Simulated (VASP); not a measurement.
# SrTiO₃: density of states

Tausonite (SrTiO₃), cubic, space group Pm3̄m (No. 221), with a = 3.941 Å. Calculated in VASP with the PBE functional (10 × 10 × 10 k-points). The cell was relaxed with PBE. Zero is the top of the valence band.

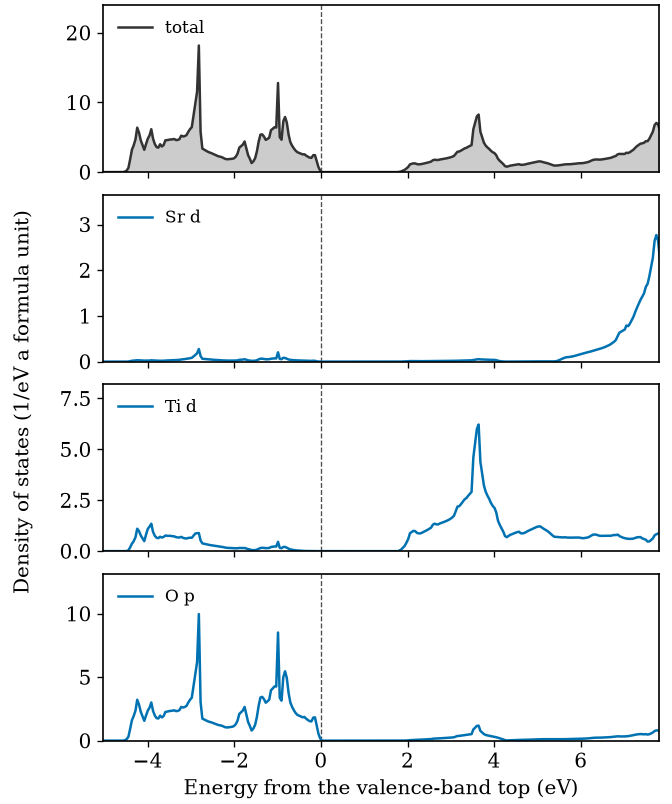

**How wide is the gap?** 1.80 eV.

**Which orbitals make up the uppermost eV of the valence band?** Mostly O p (about 70 %).

**And the first eV of empty states?** Mostly Ti d (about 75 %).

Gaps from PBE tend to fall short of measured ones. Shares are parts of the total, and like the curves by orbital they count only what lies inside spheres round the atoms.

Cost of the run (VASP, SCF and DOS, PBE, SrTiO3, 5 atoms, k-mesh 10×10×10, cutoff 520 eV): 15 s of wall time on 4 MPI ranks of Intel Xeon 6975P-C (Granite Rapids), shared host.
